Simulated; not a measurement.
# Bands of HfO₂ along high-symmetry lines

HfO₂, tetragonal, space group P4₂/nmc (No. 137); a = 3.558 Å and c = 5.172 Å. These bands were computed with LDA (a plane-wave cutoff of 420 eV and 8 × 8 × 6 k-points). Dots are the computed points. Zero is the top of the valence band.

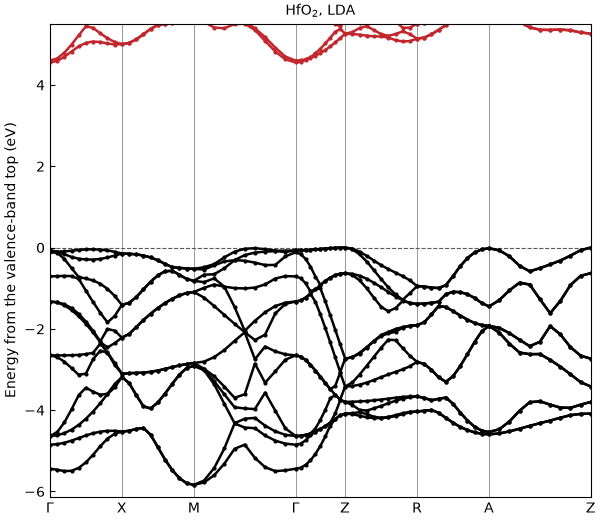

**Where on the path does the valence band peak?** At Z.

**Where is the bottom of the conduction band?** At Γ.

**Is the gap on this path direct, and how large is it?** Indirect, 4.55 eV; the smallest vertical gap is 4.63 eV.

LDA as a rule gives too small a gap, so the measured one is probably larger. Spin–orbit coupling is left out; with Hf in the crystal it would split and shift some of these bands, gaps included. Pure HfO₂ takes this form only at high temperature.

The run (SCF, bands and DOS, LDA, HfO2, 6 atoms, k-mesh 8×8×6, cutoff 420 eV, dense mesh 12×12×8) took 8.5 s on 4 threads of Intel Xeon Platinum 8375C at 2.90GHz (Ice Lake), shared host.
